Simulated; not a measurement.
**AlHO (singlet): B2PLYP, PBE-QIDH, RKS PBE0 over a scan of the distance Al1–O2, 6-31G**

Aim: run AlHO (singlet) with these functionals over a scan of the distance Al1–O2, and hold them against the top wave-function level at the same points.

Method: 6-31G, all electrons in the functionals, frozen cores in the correlation of double hybrids and RPA; program: unnamed code, Gaussian basis.

The runs, in order: B2PLYP, PBE-QIDH, RKS PBE0, at 1.271 Å; 1.464 Å; 1.594 Å; 1.737 Å; 1.962 Å; 2.179 Å; 2.610 Å; 2.953 Å; 3.477 Å; 4.244 Å; 5.383 Å (not every functional at every point).

43 further runs of the same task are left out: 21 for a known fault of the program, 16 that didn't finish, 6 set aside as unsound or not needed.

### Step 1. The system

The geometry derives from a PBE0/def2-TZVP stationary point (not a proven minimum). One bond is set to the value named and the two fragments are kept rigid.

3 atoms, charge 0, spin multiplicity 1.

Atoms are counted from 1 here; the program's logs count them from 0.

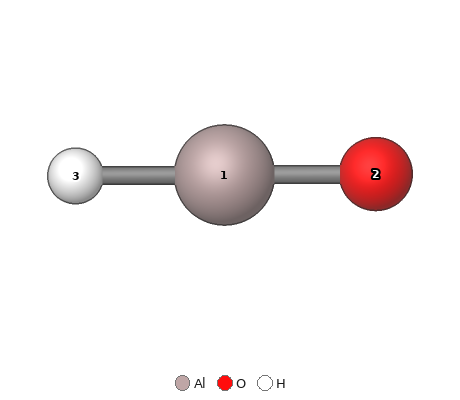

The geometry (aluminium light grey, oxygen red, hydrogen white); atoms are numbered from 1 in the order of the file.

No dispersion term is added.

The geometry shown and the zero of energy belong to the point 1.594 Å. The yardstick, FCI, and other wave-function levels (R restricted, U unrestricted, valence and pair active spaces) come from earlier runs.

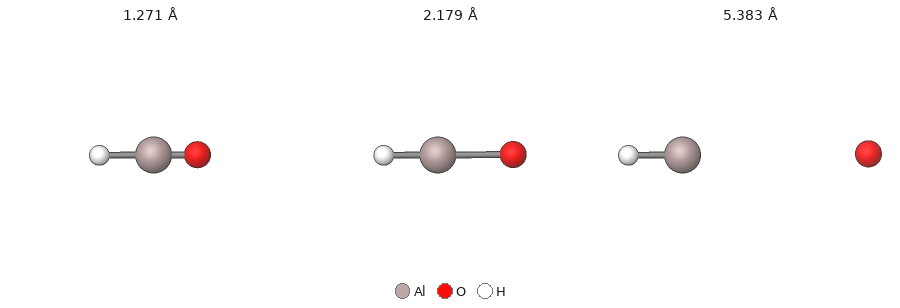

Three points of the scan; sticks are drawn by distance.

### Step 2. B2PLYP, 1.271 Å

Contents of in.yaml:

```yaml
crystal:
  periodic: [false, false, false]
  atoms:
    - {symbol: Al, position_ang: [0.000000, 0.000000, -0.099112]}
    - {symbol: O, position_ang: [0.000000, 0.000000, -1.370112]}
    - {symbol: H, position_ang: [0.000000, 0.000000, 1.469223]}
basis:
  gaussian: {orbitals: 6-31G}
hamiltonian: {xc: {name: B2PLYP}}
correlation: {electrons: outside_noble_gas}
```

Run with:

```sh
dft run in.yaml --threads 1 --pin off --events-out ev --progress --plain --max-ram 2393MiB
```

Output, cut to the lines that bear on the results:

```text
Functional definition: B2PLYP
  name "B2PLYP"
  cite "Grimme, J. Chem. Phys. 124, 034108 (2006) doi:10.1063/1.2148954"
  cite "Becke, Phys. Rev. A 38, 3098 (1988) doi:10.1103/PhysRevA.38.3098"
  cite "Lee, Yang & Parr, Phys. Rev. B 37, 785 (1988) doi:10.1103/PhysRevB.37.785"
[...]
250 factors; integrals over basis functions are off by at most 1.0e-4 eV
[...]
mean field -8644.80499989 eV, -317.6907240865 hartree, gradient 2.4e-6 eV, S^2 0.000000; 0 other end points of the search recorded, 0 dependent functions left out
6 core orbitals not correlated: weight in the atoms' cores, before any rotation towards them, 0.998 or more for the frozen orbitals, at most 0.002 for the correlated occupied ones
reference -8644.80512817 eV, -317.6907288009 hartree; 5, 5 occupied and 13, 13 virtual orbitals, 250 factors
second order -6.10201190 eV of doubles, -0.00000000 eV of singles
Total energy: -8646.45267138 eV, -317.7512748972 hartree
```

Run time: 0.69 s. Hardware: 1 thread of Arm Neoverse V1, shared host.

### Step 3. B2PLYP, 1.464 Å

Contents of in.yaml:

```yaml
crystal:
  periodic: [false, false, false]
  atoms:
    - {symbol: Al, position_ang: [0.000000, 0.000000, 0.034778]}
    - {symbol: O, position_ang: [0.000000, 0.000000, 1.498778]}
    - {symbol: H, position_ang: [0.000000, 0.000000, -1.533557]}
basis:
  gaussian: {orbitals: 6-31G}
hamiltonian: {xc: {name: B2PLYP}}
correlation: {electrons: outside_noble_gas}
```

Same command.

Output, cut to the lines that bear on the results:

```text
Functional definition: B2PLYP
  name "B2PLYP"
  cite "Grimme, J. Chem. Phys. 124, 034108 (2006) doi:10.1063/1.2148954"
  cite "Becke, Phys. Rev. A 38, 3098 (1988) doi:10.1103/PhysRevA.38.3098"
  cite "Lee, Yang & Parr, Phys. Rev. B 37, 785 (1988) doi:10.1103/PhysRevB.37.785"
[...]
250 factors; integrals over basis functions are off by at most 1.0e-4 eV
[...]
mean field -8649.41168145 eV, -317.8600165115 hartree, gradient 6.8e-7 eV, S^2 0.000000; 0 other end points of the search recorded, 0 dependent functions left out
6 core orbitals not correlated: weight in the atoms' cores, before any rotation towards them, 0.999 or more for the frozen orbitals, at most 0.000 for the correlated occupied ones
reference -8649.41181052 eV, -317.8600212547 hartree; 5, 5 occupied and 13, 13 virtual orbitals, 250 factors
second order -6.89855256 eV of doubles, -0.00000000 eV of singles
Total energy: -8651.27441971 eV, -317.9284708800 hartree
```

Run time: 0.63 s. Hardware: 1 thread of Arm Neoverse V1, shared host.

### Step 4. B2PLYP, 1.594 Å

Contents of in.yaml:

```yaml
crystal:
  periodic: [false, false, false]
  atoms:
    - {symbol: Al, position_ang: [0.000000, 0.000000, 0.008471]}
    - {symbol: O, position_ang: [0.000000, 0.000000, -1.585277]}
    - {symbol: H, position_ang: [0.000000, 0.000000, 1.576806]}
basis:
  gaussian: {orbitals: 6-31G}
hamiltonian: {xc: {name: B2PLYP}}
correlation: {electrons: outside_noble_gas}
```

Launched as before.

Output, cut to the lines that bear on the results:

```text
Functional definition: B2PLYP
  name "B2PLYP"
  cite "Grimme, J. Chem. Phys. 124, 034108 (2006) doi:10.1063/1.2148954"
  cite "Becke, Phys. Rev. A 38, 3098 (1988) doi:10.1103/PhysRevA.38.3098"
  cite "Lee, Yang & Parr, Phys. Rev. B 37, 785 (1988) doi:10.1103/PhysRevB.37.785"
[...]
248 factors; integrals over basis functions are off by at most 1.1e-4 eV
[...]
mean field -8650.21912138 eV, -317.8896893815 hartree, gradient 7.5e-6 eV, S^2 0.000000; 0 other end points of the search recorded, 0 dependent functions left out
6 core orbitals not correlated: weight in the atoms' cores, before any rotation towards them, 1.000 or more for the frozen orbitals, at most 0.000 for the correlated occupied ones
reference -8650.21924819 eV, -317.8896940419 hartree; 5, 5 occupied and 13, 13 virtual orbitals, 248 factors
second order -7.51029292 eV of doubles, -0.00000000 eV of singles
Total energy: -8652.24702728 eV, -317.9642135489 hartree
```

It took 0.66 s on 1 thread of Arm Neoverse V1, shared host.

### Step 5. B2PLYP, 1.737 Å

Contents of in.yaml:

```yaml
crystal:
  periodic: [false, false, false]
  atoms:
    - {symbol: Al, position_ang: [0.000000, 0.000000, 0.056222]}
    - {symbol: O, position_ang: [0.000000, 0.000000, -1.680778]}
    - {symbol: H, position_ang: [0.000000, 0.000000, 1.624557]}
basis:
  gaussian: {orbitals: 6-31G}
hamiltonian: {xc: {name: B2PLYP}}
correlation: {electrons: outside_noble_gas}
```

The command is unchanged.

Output, cut to the lines that bear on the results:

```text
Functional definition: B2PLYP
  name "B2PLYP"
  cite "Grimme, J. Chem. Phys. 124, 034108 (2006) doi:10.1063/1.2148954"
  cite "Becke, Phys. Rev. A 38, 3098 (1988) doi:10.1103/PhysRevA.38.3098"
  cite "Lee, Yang & Parr, Phys. Rev. B 37, 785 (1988) doi:10.1103/PhysRevB.37.785"
[...]
245 factors; integrals over basis functions are off by at most 1.2e-4 eV
[...]
mean field -8650.09654959 eV, -317.8851849514 hartree, gradient 6.1e-7 eV, S^2 0.000000; 0 other end points of the search recorded, 0 dependent functions left out
6 core orbitals not correlated: weight in the atoms' cores, before any rotation towards them, 1.000 or more for the frozen orbitals, at most 0.000 for the correlated occupied ones
reference -8650.09667343 eV, -317.8851895026 hartree; 5, 5 occupied and 13, 13 virtual orbitals, 245 factors
second order -8.20224607 eV of doubles, -0.00000000 eV of singles
Total energy: -8652.31127987 eV, -317.9665747880 hartree
```

Wall time 0.66 s (1 thread of Arm Neoverse V1, shared host).

From 1.594 Å: -6.2 kJ/mol.

### Step 6. B2PLYP, 1.962 Å

Contents of in.yaml:

```yaml
crystal:
  periodic: [false, false, false]
  atoms:
    - {symbol: Al, position_ang: [0.000000, 0.000000, 0.131222]}
    - {symbol: O, position_ang: [0.000000, 0.000000, -1.830778]}
    - {symbol: H, position_ang: [0.000000, 0.000000, 1.699557]}
basis:
  gaussian: {orbitals: 6-31G}
magnetization: {spin_polarized: true, initial_magnetization: 0}
hamiltonian: {xc: {name: B2PLYP}}
correlation: {electrons: outside_noble_gas}
```

The command is unchanged.

Output, cut to the lines that bear on the results:

```text
Functional definition: B2PLYP
  name "B2PLYP"
  cite "Grimme, J. Chem. Phys. 124, 034108 (2006) doi:10.1063/1.2148954"
  cite "Becke, Phys. Rev. A 38, 3098 (1988) doi:10.1103/PhysRevA.38.3098"
  cite "Lee, Yang & Parr, Phys. Rev. B 37, 785 (1988) doi:10.1103/PhysRevB.37.785"
[...]
245 factors; integrals over basis functions are off by at most 1.4e-4 eV
[...]
mean field -8648.98166859 eV, -317.8442138302 hartree, gradient 8.3e-6 eV, S^2 0.000000; 6 other end points of the search recorded, 0 dependent functions left out
6 core orbitals not correlated: weight in the atoms' cores, before any rotation towards them, 1.000 or more for the frozen orbitals, at most 0.000 for the correlated occupied ones
reference -8648.98179071 eV, -317.8442183180 hartree; 5, 5 occupied and 13, 13 virtual orbitals, 245 factors
second order -8.99455753 eV of doubles, -0.00000000 eV of singles
Total energy: -8651.41032124 eV, -317.9334651690 hartree
```

It took 2.2 s on 1 thread of Arm Neoverse V1, shared host.

From the report: ⟨S²⟩ of the determinant 0.000 (pure singlet: 0.00).

From 1.594 Å: +80.7 kJ/mol.

### Step 7. B2PLYP, 2.179 Å

Contents of in.yaml:

```yaml
crystal:
  periodic: [false, false, false]
  atoms:
    - {symbol: Al, position_ang: [0.000000, 0.000000, 0.203555]}
    - {symbol: O, position_ang: [0.000000, 0.000000, -1.975445]}
    - {symbol: H, position_ang: [0.000000, 0.000000, 1.771890]}
basis:
  gaussian: {orbitals: 6-31G}
magnetization: {spin_polarized: true, initial_magnetization: 0}
hamiltonian: {xc: {name: B2PLYP}}
correlation: {electrons: outside_noble_gas}
```

The command is unchanged.

Output, cut to the lines that bear on the results:

```text
Functional definition: B2PLYP
  name "B2PLYP"
  cite "Grimme, J. Chem. Phys. 124, 034108 (2006) doi:10.1063/1.2148954"
  cite "Becke, Phys. Rev. A 38, 3098 (1988) doi:10.1103/PhysRevA.38.3098"
  cite "Lee, Yang & Parr, Phys. Rev. B 37, 785 (1988) doi:10.1103/PhysRevB.37.785"
[...]
245 factors; integrals over basis functions are off by at most 1.7e-4 eV
[...]
mean field -8647.81865208 eV, -317.8014737620 hartree, gradient 2.0e-6 eV, S^2 0.495060; 10 other end points of the search recorded, 0 dependent functions left out
6 core orbitals not correlated: weight in the atoms' cores, before any rotation towards them, 1.000 or more for the frozen orbitals, at most 0.000 for the correlated occupied ones
reference -8647.81877558 eV, -317.8014783005 hartree; 5, 5 occupied and 13, 13 virtual orbitals, 245 factors
second order -6.68066702 eV of doubles, -0.00000000 eV of singles
Total energy: -8649.62255568 eV, -317.8677659964 hartree
```

It took 4.1 s on 1 thread of Arm Neoverse V1, shared host.

From the report: ⟨S²⟩ of the determinant 0.495 (pure singlet: 0.00).

From 1.594 Å: +253.2 kJ/mol.

### Step 8. B2PLYP, 2.610 Å

Contents of in.yaml:

```yaml
crystal:
  periodic: [false, false, false]
  atoms:
    - {symbol: Al, position_ang: [0.000000, 0.000000, 0.347222]}
    - {symbol: O, position_ang: [0.000000, 0.000000, -2.262778]}
    - {symbol: H, position_ang: [0.000000, 0.000000, 1.915557]}
basis:
  gaussian: {orbitals: 6-31G}
magnetization: {spin_polarized: true, initial_magnetization: 0}
hamiltonian: {xc: {name: B2PLYP}}
correlation: {electrons: outside_noble_gas}
```

Same command.

Output, cut to the lines that bear on the results:

```text
Functional definition: B2PLYP
  name "B2PLYP"
  cite "Grimme, J. Chem. Phys. 124, 034108 (2006) doi:10.1063/1.2148954"
  cite "Becke, Phys. Rev. A 38, 3098 (1988) doi:10.1103/PhysRevA.38.3098"
  cite "Lee, Yang & Parr, Phys. Rev. B 37, 785 (1988) doi:10.1103/PhysRevB.37.785"
[...]
245 factors; integrals over basis functions are off by at most 1.9e-4 eV
[...]
mean field -8646.72962903 eV, -317.7614529029 hartree, gradient 2.4e-6 eV, S^2 0.965794; 12 other end points of the search recorded, 0 dependent functions left out
6 core orbitals not correlated: weight in the atoms' cores, before any rotation towards them, 1.000 or more for the frozen orbitals, at most 0.000 for the correlated occupied ones
reference -8646.72975521 eV, -317.7614575401 hartree; 5, 5 occupied and 13, 13 virtual orbitals, 245 factors
second order -4.03273055 eV of doubles, -0.00000000 eV of singles
Total energy: -8647.81859246 eV, -317.8014715709 hartree
```

Wall time 7 s (1 thread of Arm Neoverse V1, shared host).

From the report: ⟨S²⟩ of the determinant 0.966 (pure singlet: 0.00). The determinant is far from a pure spin state, so its energy mixes those of several spin states (harmless only where they are near-degenerate, as at dissociation).

From 1.594 Å: +427.3 kJ/mol.

### Step 9. B2PLYP, 2.953 Å

Contents of in.yaml:

```yaml
crystal:
  periodic: [false, false, false]
  atoms:
    - {symbol: Al, position_ang: [0.000000, 0.000000, 0.461555]}
    - {symbol: O, position_ang: [0.000000, 0.000000, -2.491445]}
    - {symbol: H, position_ang: [0.000000, 0.000000, 2.029890]}
basis:
  gaussian: {orbitals: 6-31G}
magnetization: {spin_polarized: true, initial_magnetization: 0}
hamiltonian: {xc: {name: B2PLYP}}
correlation: {electrons: outside_noble_gas}
```

Same command.

Output, cut to the lines that bear on the results:

```text
Functional definition: B2PLYP
  name "B2PLYP"
  cite "Grimme, J. Chem. Phys. 124, 034108 (2006) doi:10.1063/1.2148954"
  cite "Becke, Phys. Rev. A 38, 3098 (1988) doi:10.1103/PhysRevA.38.3098"
  cite "Lee, Yang & Parr, Phys. Rev. B 37, 785 (1988) doi:10.1103/PhysRevB.37.785"
[...]
245 factors; integrals over basis functions are off by at most 2.4e-4 eV
[...]
mean field -8646.47792468 eV, -317.7522029389 hartree, gradient 7.6e-9 eV, S^2 1.007887; 12 other end points of the search recorded, 0 dependent functions left out
6 core orbitals not correlated: weight in the atoms' cores, before any rotation towards them, 1.000 or more for the frozen orbitals, at most 0.000 for the correlated occupied ones
reference -8646.47805338 eV, -317.7522076684 hartree; 5, 5 occupied and 13, 13 virtual orbitals, 245 factors
second order -3.33480588 eV of doubles, -0.00000000 eV of singles
Total energy: -8647.37845097 eV, -317.7852966694 hartree
```

It took 7.5 s on 1 thread of Arm Neoverse V1, shared host.

From the report: ⟨S²⟩ of the determinant 1.008 (pure singlet: 0.00). The determinant is far from a pure spin state, so its energy mixes those of several spin states (harmless only where they are near-degenerate, as at dissociation).

From 1.594 Å: +469.7 kJ/mol.

### Step 10. B2PLYP, 3.477 Å

Contents of in.yaml:

```yaml
crystal:
  periodic: [false, false, false]
  atoms:
    - {symbol: Al, position_ang: [0.000000, 0.000000, 0.636222]}
    - {symbol: O, position_ang: [0.000000, 0.000000, -2.840778]}
    - {symbol: H, position_ang: [0.000000, 0.000000, 2.204557]}
basis:
  gaussian: {orbitals: 6-31G}
magnetization: {spin_polarized: true, initial_magnetization: 0}
hamiltonian: {xc: {name: B2PLYP}}
correlation: {electrons: outside_noble_gas}
```

The command is unchanged.

Output, cut to the lines that bear on the results:

```text
Functional definition: B2PLYP
  name "B2PLYP"
  cite "Grimme, J. Chem. Phys. 124, 034108 (2006) doi:10.1063/1.2148954"
  cite "Becke, Phys. Rev. A 38, 3098 (1988) doi:10.1103/PhysRevA.38.3098"
  cite "Lee, Yang & Parr, Phys. Rev. B 37, 785 (1988) doi:10.1103/PhysRevB.37.785"
[...]
245 factors; integrals over basis functions are off by at most 2.3e-4 eV
[...]
mean field -8646.35039788 eV, -317.7475164153 hartree, gradient 8.5e-6 eV, S^2 1.000865; 8 other end points of the search recorded, 0 dependent functions left out
6 core orbitals not correlated: weight in the atoms' cores, before any rotation towards them, 1.000 or more for the frozen orbitals, at most 0.000 for the correlated occupied ones
reference -8646.35052455 eV, -317.7475210704 hartree; 5, 5 occupied and 13, 13 virtual orbitals, 245 factors
second order -2.95937882 eV of doubles, -0.00000000 eV of singles
Total energy: -8647.14955683 eV, -317.7768849652 hartree
```

Run time: 3 s. Hardware: 1 thread of Arm Neoverse V1, shared host.

From the report: ⟨S²⟩ of the determinant 1.001 (pure singlet: 0.00). The determinant is far from a pure spin state, so its energy mixes those of several spin states (harmless only where they are near-degenerate, as at dissociation).

From 1.594 Å: +491.8 kJ/mol.

(Continued in part 2 of 3.)
